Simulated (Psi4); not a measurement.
# wB97X-V/def2-TZVPP run of H2CO (formaldehyde)

What is the vertical ionisation energy of H2CO (formaldehyde) at wB97X-V/def2-TZVPP? 

The calculation is run with Psi4 1.11.

**Measured values to compare with.**

NIST CCCBDB quotes, for the gas: vertical ionisation energy 10.88 eV; dipole moment 2.33 D.

How close the calculation comes is told below.

### Step 1. The molecule

H2CO: 4 atoms, total charge 0, spin state singlet. As SMILES, `C=O`. Geometry: relaxed at PBE0-D4/def2-TZVP.

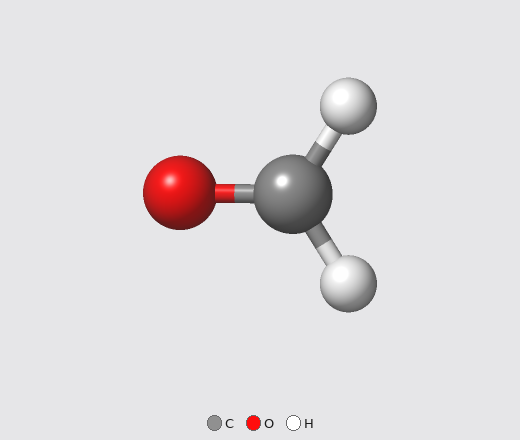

The structure, seen from a chosen angle (carbon grey, oxygen red, hydrogen white).

### Step 2. A single-point energy at wB97X-V/def2-TZVPP

The input, job.json:

```json
{
  "schema_name": "qcschema_input",
  "schema_version": 1,
  "molecule": {
    "schema_name": "qcschema_molecule",
    "schema_version": 2,
    "symbols": ["C", "O", "H", "H"],
    "geometry": [-0.00529123, -0.0041574, -0.0062361, 1.30769048, 1.0287669, 1.51423754, -1.02952279, 1.05767971, -1.4938285, -0.27268748, -2.08228922, -0.01417295],
    "molecular_charge": 0,
    "molecular_multiplicity": 1,
    "fix_symmetry": "c1"
  },
  "driver": "energy",
  "model": {
    "method": "wb97x-v",
    "basis": "def2-TZVPP"
  },
  "keywords": {
    "reference": "rks",
    "puream": true,
    "e_convergence": 1e-09,
    "d_convergence": 1e-08,
    "scf_type": "pk",
    "dft_radial_points": 99,
    "dft_spherical_points": 590
  }
}
```

Launch:

```console
$ psi4 --qcschema job.json -n 1 --memory 1600MB
```

stdout:

```text
[...]
  Running in c1 symmetry.
[...]
  Nuclear repulsion =   31.458073210444926
[...]
  Multiplicity = 1
[...]
  Nalpha       = 8
  Nbeta        = 8
[...]
    Number of basis functions: 90
[...]
   @RKS iter   1:  -114.42857356140608   -5.56710e-01   5.21414e-03 ADIIS/DIIS
[...]
   @RKS iter  10:  -114.51083669327758   -3.72324e-12   5.42176e-09 DIIS
[...]
    Orbital Energies [Eh]
    ---------------------
    Doubly Occupied:
       1A    -19.230439     2A    -10.368944     3A     -1.198624
       4A     -0.760149     5A     -0.616291     6A     -0.568734
       7A     -0.516281     8A     -0.378146
[...]
  @RKS Final Energy:  -114.51083669327758
   => Energetics <=
    Nuclear Repulsion Energy =             31.4580732104449261
    One-Electron Energy =                -217.7966755900743010
    Two-Electron Energy =                  82.0527157530190010
    DFT Exchange-Correlation Energy =     -10.2914642012818938
    Empirical Dispersion Energy =           0.0000000000000000
    VV10 Nonlocal Energy =                  0.0665141346146963
    Total Energy =                       -114.5108366932775823
[...]
 Multipole Moments:
 ------------------------------------------------------------------------------------
     Multipole            Electronic (a.u.)      Nuclear  (a.u.)        Total (a.u.)
 ------------------------------------------------------------------------------------
 L = 1.  Multiply by 2.5417464519 to convert [e a0] to [Debye]
 Dipole X            :          0.7473811           -1.2903665           -0.5429854
 Dipole Y            :          0.5880916           -1.0152113           -0.4271197
 Dipole Z            :          0.8653987           -1.4941846           -0.6287859
 Magnitude           :                                                    0.9341499
[...]
```

The result, in JSON:

```text
{
 "driver": "energy",
 "model": {
  "method": "wb97x-v",
  "basis": "def2-TZVPP"
 },
 "success": true,
 "return_result": -114.51083669327758,
 "properties": {
  "calcinfo_nbasis": 90,
  "calcinfo_nmo": 90,
  "calcinfo_nalpha": 8,
  "calcinfo_nbeta": 8,
  "calcinfo_natom": 4,
  "nuclear_repulsion_energy": 31.458073210444926,
  "return_energy": -114.51083669327758,
  "scf_one_electron_energy": -217.7966755900743,
  "scf_two_electron_energy": 82.052715753019,
  "scf_vv10_energy": 0.06651413461469628,
  "scf_xc_energy": -10.291464201281894,
  "scf_dipole_moment": [-0.5429853976377766, -0.42711971977155516, -0.6287859069415397],
  "scf_total_energy": -114.51083669327758,
  "scf_iterations": 10
 }
}
```

Run time: 31 s. Hardware: 1 thread of AMD EPYC 9B14 (Zen 4), shared host; peak memory 0.95 GiB.

### Step 3. The doublet cation, same level

The input, ch2o.xyz:

```xyz
4
CH2O
C     -0.002800    -0.002200    -0.003300
O      0.692000     0.544400     0.801300
H     -0.544800     0.559700    -0.790500
H     -0.144300    -1.101900    -0.007500
```

The input, run.py:

```python
import psi4

psi4.set_memory('1600 MB')
psi4.set_num_threads(1)
psi4.set_output_file('psi4.out', False)

with open('ch2o.xyz') as f:
    atoms = ''.join(f.readlines()[2:])
mol = psi4.geometry('1 2\n' + atoms + 'symmetry c1\nno_reorient\nno_com')

options = {'basis': 'def2-TZVPP', 'reference': 'uks', 'puream': True, 'e_convergence': 1e-09, 'd_convergence': 1e-08, 'scf_type': 'pk', 'dft_radial_points': 99, 'dft_spherical_points': 590, 'maxiter': 100}
psi4.set_options(options)

result = psi4.energy('wb97x-v', molecule=mol)
print('E =', round(result, 9))
```

Launch:

```console
$ python run.py
```

psi4.out:

```text
[...]
  Running in c1 symmetry.
[...]
  Nuclear repulsion =   31.458073186441517
[...]
  Multiplicity = 2
[...]
  Nalpha       = 8
  Nbeta        = 7
[...]
    Number of basis functions: 90
[...]
   @UKS iter   1:  -114.07737777650904   -2.05514e-01   2.50302e-03 ADIIS/DIIS
[...]
   @UKS iter  13:  -114.11367057370973   -2.27374e-12   2.56699e-09 DIIS
[...]
   @S^2 Observed:                7.582775000E-01
[...]
    Orbital Energies [Eh]
    ---------------------
    Alpha Occupied:
       1A    -19.687555     2A    -10.727269     3A     -1.619446
       4A     -1.116518     5A     -1.005026     6A     -0.958336
       7A     -0.903457     8A     -0.796011
    Alpha Virtual:
       9A     -0.290197    10A     -0.102849    11A     -0.061577
      12A     -0.042958    13A      0.040721    14A      0.048168
      15A      0.086989    16A      0.226089    17A      0.230638
      18A      0.242534    19A      0.262530    20A      0.319076
      21A      0.322669    22A      0.414075    23A      0.515832
      24A      0.551036    25A      0.618724    26A      0.659987
[...]
  @UKS Final Energy:  -114.11367057370973
   => Energetics <=
    Nuclear Repulsion Energy =             31.4580731864415171
    One-Electron Energy =                -211.7590328590758304
    Two-Electron Energy =                  76.2226194806691666
    DFT Exchange-Correlation Energy =     -10.0986156455148368
    Empirical Dispersion Energy =           0.0000000000000000
    VV10 Nonlocal Energy =                  0.0632852637702616
    Total Energy =                       -114.1136705737097259
[...]
 Multipole Moments:
 ------------------------------------------------------------------------------------
     Multipole            Electronic (a.u.)      Nuclear  (a.u.)        Total (a.u.)
 ------------------------------------------------------------------------------------
 L = 1.  Multiply by 2.5417464519 to convert [e a0] to [Debye]
 Dipole X            :         -9.2756793            9.1275662           -0.1481131
 Dipole Y            :         -7.2971516            7.1805813           -0.1165703
 Dipole Z            :        -10.7400636           10.5684823           -0.1715812
 Magnitude           :                                                    0.2548848
[...]
```

Standard output:

```text
E = -114.113670574
```

Wall time 44 s (1 thread of AMD EPYC 9B14 (Zen 4), shared host); peak memory 0.95 GiB.

### Step 4. Results

Level: wB97X-V/def2-TZVPP.

```
                                          quantity          value
                        singlet H2CO: total energy  -114.51084 Eh
                       singlet H2CO: dipole moment         2.37 D
                         singlet H2CO: HOMO energy      -10.29 eV
                         singlet H2CO: LUMO energy        1.24 eV
                       singlet H2CO: HOMO–LUMO gap       11.53 eV
                      doublet cation: total energy  -114.11367 Eh
doublet cation: HOMO energy (highest over α and β)      -21.66 eV
 doublet cation: LUMO energy (lowest over α and β)      -11.35 eV
                              doublet cation: ⟨S²⟩          0.758
vertical ionisation energy (to the doublet cation)      10.807 eV
```

What this shows: Removing an electron at fixed nuclei costs 10.81 eV (1043 kJ/mol). The negative HOMO energy of the first species, 10.29 eV, lies 0.52 eV below that difference. The measured vertical value is 10.88 eV (NIST CCCBDB): this level is 0.07 eV (0.7 %) too low. At wB97X-V/def2-TZVPP: The measured dipole moment is 2.33 D (NIST CCCBDB); the computed value is 0.04 D (1.9 %) too high.
